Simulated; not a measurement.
Field-gradient calculation of HfO2

The run: field-gradient calculation of HfO2 (I4/mmm, 3 atoms in the cell). Method and program: DFT, PBE, PAW with the program's default frozen-core files, scalar-relativistic, no spin polarisation.

The structure derives from an entry of the Crystallography Open Database. It belongs to a series of runs on one base structure; here: zz strain of -1 %, PAW files.

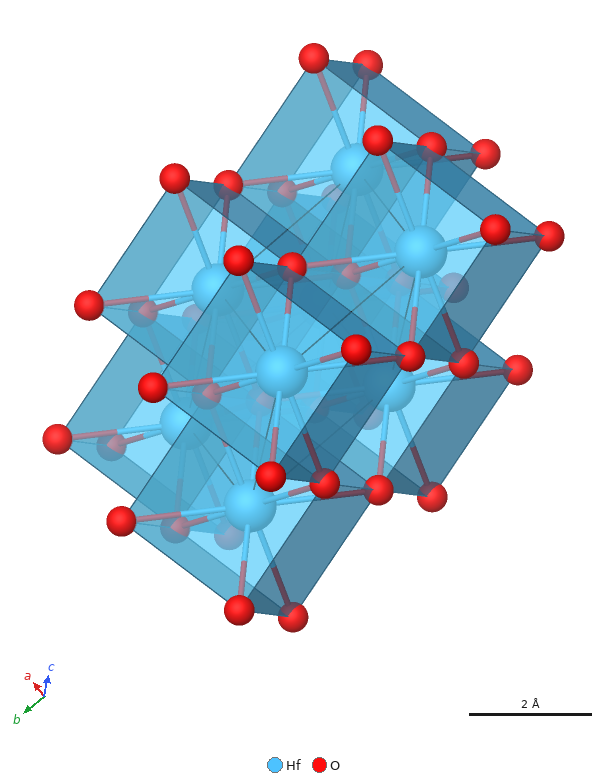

Figure 1. The structure (polyhedral view of the reduced cell, seen at an oblique angle; polyhedra are completed across the faces of the cell).

## Input
```yaml
crystal:
  lattice:
    - [0.0, 2.5575, 2.531925]
    - [2.5575, 0.0, 2.531925]
    - [2.5575, 2.5575, 0.0]
  atoms:
    - { symbol: Hf, position: [0.0, 0.0, 0.0] }
    - { symbol: O, position: [0.25, 0.25, 0.25] }
    - { symbol: O, position: [0.75, 0.75, 0.75] }
kpoints:
  mp_grid: { grid: [9, 9, 9] }
scf:
  occupations: { method: fermi_dirac, width: 0.01 }
hamiltonian:
  xc: pbe
  pseudopotentials: { kind: paw }
output:
  forces: true
  stress: true
  eigenvalues: true
  efg: { contact_densities: true }
  write_density: true
  write_potential: true
  elf: true
  volumetric_format: npy
```

Machine: 1 thread of Intel Xeon @ 2.90GHz (Ice Lake), 64 GiB of memory available, shared host.

Run as:
```bash
dft run input.yaml --threads 1 --pin off --max-ram 4096MiB --backend cpu --events-out ev --progress --plain --runs-dir out
```

## Output
```
Hf: output.efg is read without spin–orbit coupling, which moves field gradients at and beside such atoms by some per cent and up to a factor of two; PAW files take it under magnetization.noncollinear and magnetization.spin_orbit
Engine: dft, x86_64-unknown-linux-gnu
Pseudopotentials: kind: paw
Pseudopotential: Hf, paw, valence charge 26, recommended cutoff 420 eV (normal), Hf.paw
Pseudopotential: O, paw, valence charge 6, recommended cutoff 420 eV (normal), O.paw
Functional definition: PBE
  parameter kappa = 0.804
  parameter beta = 0.06672455060314922
  exchange = pbe_x(kappa = kappa, mu = beta*pi^2/3)
  correlation = pbe_c(beta = beta)
Crystal: 3 atoms, lattice volume = 33.122 Å³
Basis set: ecut = 420 eV, 637 PW (Γ), exchange–correlation on 50×50×50 points (8 copies of the dense FFT grid, shifted against one another)
Bands: 23, of which v1, the nominal top of the filled ones, is band 19 counted from 1 (18 counted from 0)
Symmetry: 16 space group operations
Space group: I4/mmm (ITA 139), of the structure as read, at distance tolerance 3.2e-5 Å
k-points: 75 of 729
Non-local potential: Hf, projectors of the file, l = 0: 3, l = 1: 2, l = 2: 2, l = 3: 3
Non-local potential: O, projectors of the file, l = 0: 2, l = 1: 2, l = 2: 1
PAW form: soft (Blöchl's): semilocal exchange-correlation on the pseudo side does not see the compensation charge
PAW one-centre angular grid: Hf, 590 points (default); XC on 64 Gauss nodes
PAW one-centre angular grid: O, 110 points (default); XC on 64 Gauss nodes
Initial density: superposition of atomic densities (neutral atoms: chi_scale 0, normalization atom), corrected by the library's trained network
Initial wavefunctions: pseudopotential atomic-orbital guess
Functional: x = pbe(κ = 0.804, μ = 0.2195149727645171), c = pbe(β = 0.06672455060314922)
SCF iter   1: F=—  HF=-16861.405871 eV  |F-HF|=—  |Δ(HF+E_count)|=         —  Δρ=2.42e-3  dr2=1.39e-3  ethr=1.77e-3  ⟨swp⟩=5.0  Hψ=6486  notcnv=0
preconditioner: auto → none  [insulator: Δε(μ)=3.800 eV  Ē_g=18.196 eV  σ=0.010 eV  W_gap=1.00  n_scr=14 (ndim 8)  ℏωp=38.7 eV  f_vac=0.064  D(μ)=0.00/eV (n_scr^D=0)  ε∞_Penn≈5.5]
SCF iter   2: F=—  HF=-16861.406814 eV  |F-HF|=—  |Δ(HF+E_count)|=   9.43e-4  Δρ=1.82e-3  dr2=7.79e-4  ethr=3.67e-6  ⟨swp⟩=2.0  Hψ=3878  notcnv=0
SCF iter   3: F=—  HF=-16861.406722 eV  |F-HF|=—  |Δ(HF+E_count)|=   9.24e-5  Δρ=6.88e-4  dr2=6.00e-5  ethr=2.05e-6  ⟨swp⟩=2.0  Hψ=2822  notcnv=0
SCF iter   4: F=—  HF=-16861.407002 eV  |F-HF|=—  |Δ(HF+E_count)|=   2.80e-4  Δρ=1.07e-4  dr2=3.12e-6  ethr=1.58e-7  ⟨swp⟩=2.0  Hψ=3327  notcnv=0
SCF iter   5: F=—  HF=-16861.407002 eV  |F-HF|=—  |Δ(HF+E_count)|=   5.83e-7  Δρ=5.39e-5  dr2=6.45e-7  ethr=8.22e-9  ⟨swp⟩=2.0  Hψ=2592  notcnv=0
SCF iter   6: F=-16861.407002 eV  HF=-16861.407002 eV  |F-HF|=3.10e-8  |Δ(HF+E_count)|=   1.01e-7  Δρ=2.27e-5  dr2=8.96e-8  ethr=2.63e-10  ⟨swp⟩=6.3  Hψ=12317  notcnv=0
SCF 1 converged in 6 iterations: F = -16861.407002 eV  dr2 = 8.96e-8
  greatest PAW one-centre occupation: 0.999 electrons in one spin orbital (limit 2), on the Hf atom at site 0 (counted from 0), in its partial waves of l = 3
```

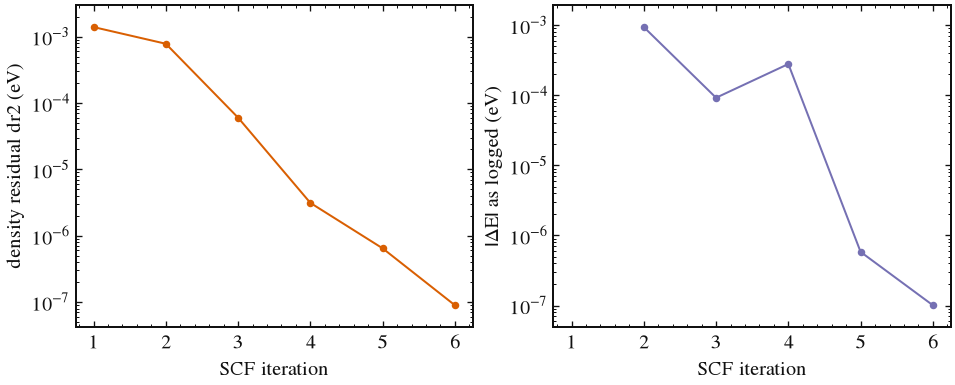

Figure 2. Convergence of the self-consistent field: density residual dr2 and size of the energy change against the SCF iteration. The residual falls at every step.

```
SCF converged after 6 iterations
Free energy (F): -16861.407002 eV
Harris-Foulkes:  -16861.407002 eV  (|F-HF|=3.10e-8)
Internal energy: -16861.407002 eV  (E = F + TS)
E sigma→0 (E₀):  -16861.407002 eV
Fermi energy:    17.631517 eV
--- Per-component energies (eV) ---
  E_band       = 40.087548
  E_kinetic    = 770.751176
  E_local      = -5782.853495  (includes V_loc(G=0)·N_el)
  E_nonlocal   = -1147.457261
  E_hartree    = 2649.214577
  E_xc         = -447.576093
  E_vxc        = -454.589389  (∫ρ·V_xc dr)
  E_paw        = -7242.397257  (= ΣΔE_a)
  E_vpaw       = 1355.784845  (= ΣTr[D̂ρ^β])
  E_aug_tail   = 0.004993  (compensation charges beyond the density's cutoff)
  E_ewald      = -5661.093641
  E_smearing   = -0.000000  (= −TS)
  E_closure    = 0.000000  (closes the sum)
  Σ components = -16861.407002   (vs F -16861.407002, Δ=0.00e0)
--- Forces (eV/Å), atoms counted from 1 ---
  atom   1  Hf    -0.00000000     0.00000000    -0.00000000
  atom   2  O     -0.00000000     0.00000000     0.00000000
  atom   3  O      0.00000000     0.00000000     0.00000000
  max |Σ_I F_I| component: 9.47e-30 eV/Å
--- Stress (GPa, compression-positive) ---
       -1.547014       0.000000       0.000000
        0.000000      -1.547014       0.000000
        0.000000       0.000000       2.971473
  P = ⅓ Tr σ = -0.0409 GPa (-0.409 kbar)
--- PAW observables at the nuclei: V_zz in 10²¹ V/m², potentials from the cell's mean, atoms counted from 1 ---
  atom   1  Hf V_zz =    +1.216666   η = 0.0000   by run symmetry: allowed
            electrostatic potential = -14180.249830 V   contact ρ = 7528560.076337 e/Å³
  atom   2  O  V_zz =    -0.355710   η = 0.0000   by run symmetry: allowed
            electrostatic potential = -631.532296 V   contact ρ = 2156.374644 e/Å³
  atom   3  O  V_zz =    -0.355710   η = 0.0000   by run symmetry: allowed
            electrostatic potential = -631.532296 V   contact ρ = 2156.374644 e/Å³
--- Band table (eV; the first three rows and the last of 75) ---
  k-point 0: bands = ["-45.3844", "-13.9190", "-13.9116", "-13.9116", "-2.9459", "-0.1642", "4.7179", "4.7189", "4.7189", "4.7819", "4.7819", "4.7821", "4.9815", "10.4277", "10.4396", "10.4396", "15.0720", "15.0720", "15.2051", "19.5200", "19.6170", "21.3873", "25.9509"]
  k-point 1: bands = ["-45.3829", "-13.9655", "-13.9216", "-13.9174", "-2.7875", "-0.2746", "4.7203", "4.7214", "4.7219", "4.7775", "4.7778", "4.7821", "4.9462", "10.5533", "10.5584", "10.7699", "14.7267", "14.8477", "14.9479", "19.7538", "19.8388", "21.8858", "25.3991"]
  k-point 2: bands = ["-45.3791", "-14.0909", "-13.9354", "-13.9320", "-2.3901", "-0.5231", "4.7259", "4.7267", "4.7311", "4.7681", "4.7686", "4.7823", "4.8768", "10.8619", "10.8678", "11.5851", "13.9481", "14.3981", "14.4706", "20.1691", "20.2171", "22.6272", "24.7269"]
  k-point 74: bands = ["-45.3669", "-14.3337", "-14.0554", "-14.0268", "-1.2671", "-0.8951", "4.7394", "4.7412", "4.7490", "4.7543", "4.7574", "4.7605", "4.7936", "9.4557", "12.1263", "12.2995", "13.9973", "14.1972", "15.7436", "19.6369", "21.1374", "22.3554", "23.5707"]
```

## File rho_z.tsv
```
# z_ang	rho[e/angstrom^3]
# format = dft-planar-average/11
# lattice	0.000000000	2.557500000	2.531925000
# lattice	2.557500000	0.000000000	2.531925000
# lattice	2.557500000	2.557500000	0.000000000
# sites	3
# site	72	0.000000000	0.000000000	0.000000000
# site	8	1.278750000	1.278750000	1.265962500
# site	8	3.836250000	3.836250000	3.797887500
0.000000	2.591753e0
0.144674	2.477860e0
0.289348	2.182110e0
0.434022	1.808869e0
0.578696	1.455903e0
0.723370	1.173547e0
0.868044	9.634874e-1
1.012718	8.005365e-1
1.157392	6.574840e-1
1.302066	5.224267e-1
1.446740	4.040046e-1
1.591415	3.199731e-1
1.736089	2.789905e-1
1.880763	2.789905e-1
2.025437	3.199731e-1
2.170111	4.040046e-1
2.314785	5.224267e-1
2.459459	6.574840e-1
2.604133	8.005365e-1
2.748807	9.634874e-1
2.893481	1.173547e0
3.038155	1.455903e0
3.182829	1.808869e0
3.327503	2.182110e0
3.472177	2.477860e0
```

## File v_z.tsv
```
# z_ang	v_es[eV]	v_tot[eV]
# format = dft-planar-average/11
# xc	pbe
# density_cutoff_ev	1680
# datasets	Hf=:simpson_from_first_knot:soft	O=:simpson_from_first_knot:soft
# lattice	0.000000000	2.557500000	2.531925000
# lattice	2.557500000	0.000000000	2.531925000
# lattice	2.557500000	2.557500000	0.000000000
# sites	3
# site	72	0.000000000	0.000000000	0.000000000
# site	8	1.278750000	1.278750000	1.265962500
# site	8	3.836250000	3.836250000	3.797887500
0.000000	6.298216e0	-8.292410e0
0.144674	5.917486e0	-8.602742e0
0.289348	5.272469e0	-8.985676e0
0.434022	4.920572e0	-8.909653e0
0.578696	5.085746e0	-8.212560e0
0.723370	5.870586e0	-6.806390e0
0.868044	7.283167e0	-4.747581e0
1.012718	9.152944e0	-2.157215e0
1.157392	1.124580e1	6.416829e-1
1.302066	1.331361e1	3.168224e0
1.446740	1.523661e1	5.467401e0
1.591415	1.691479e1	7.539177e0
1.736089	1.807046e1	8.885220e0
1.880763	1.807046e1	8.885220e0
2.025437	1.691479e1	7.539177e0
2.170111	1.523661e1	5.467401e0
2.314785	1.331361e1	3.168224e0
2.459459	1.124580e1	6.416829e-1
2.604133	9.152944e0	-2.157215e0
2.748807	7.283167e0	-4.747581e0
2.893481	5.870586e0	-6.806390e0
3.038155	5.085746e0	-8.212560e0
3.182829	4.920572e0	-8.909653e0
3.327503	5.272469e0	-8.985676e0
3.472177	5.917486e0	-8.602742e0
```

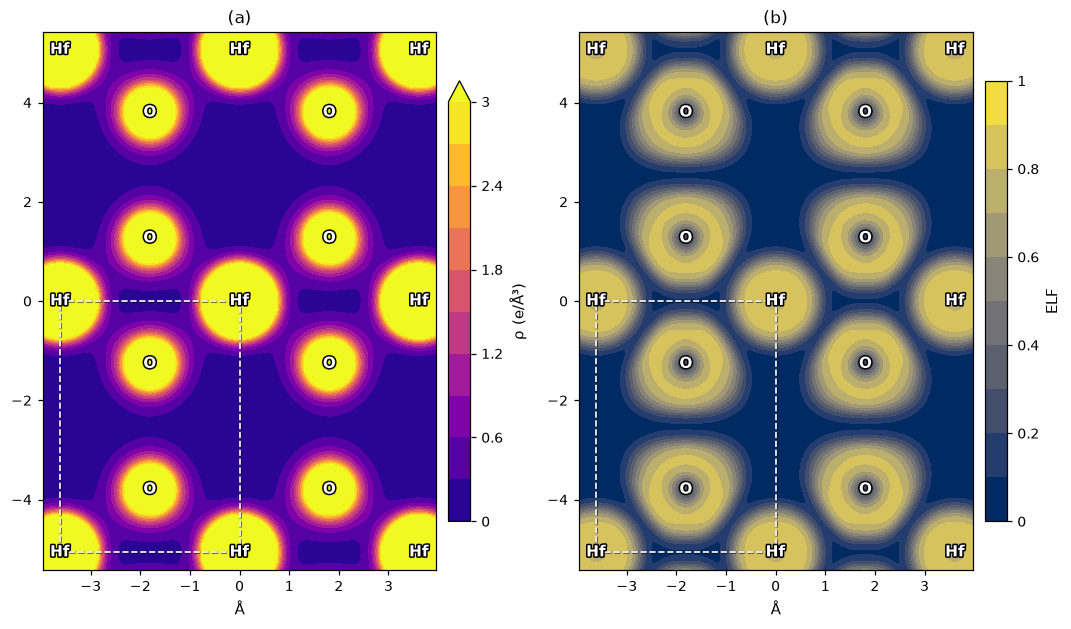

Figure 3. (a) valence pseudo-density; (b) electron localisation function on the (010) plane of the conventional cell. Hf–O (2.21 Å): ρ at the midpoint is about 0.56 e/Å³; the ELF peaks at about 0.85 in the valence shell of O, 0.6 Å from its nucleus, and drops to about 0.15 between the two atoms. Away from the nuclei the density in this plane falls to 0.02 e/Å³ at its lowest. The strong features right at Hf lie inside the PAW spheres (semicore, d or f shells) and say nothing about bonding. The fields are those of the smooth PAW valence density.

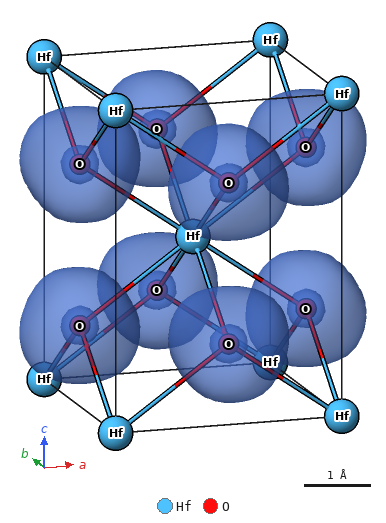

Figure 4. Isosurface of the ELF at 0.6 (blue), seen slightly off an axis. Only the valence region is drawn (cores and ρ < 0.01 e/Å³ removed). Sticks mark near contacts. The outline is the cell set on symmetry axes. Values along the shortest contacts: Hf–O (2.21 Å): the ELF peaks at about 0.85 in the valence shell of O, 0.6 Å from its nucleus, and drops to about 0.15 between the two atoms.

## Key numbers

```csv
quantity,value
outcome,converged
space group (tolerance 0.01 Å),I4/mmm (139)
electrons treated,38
free energy,−16861.4070 eV
Fermi energy,17.632 eV
gap on the k-point mesh,3.78 eV
pressure,−0.04 GPa
field gradient V_zz (10²¹ V/m²),"Hf 1.22, O −0.36, O −0.36"
largest force (length of the vector),under 0.001 eV/Å
wall time,5.5 s
peak memory,0.46 GiB
```

## Notes

The program warns: the field gradients leave out spin–orbit coupling. Spin–orbit coupling is left out, which matters for Hf.
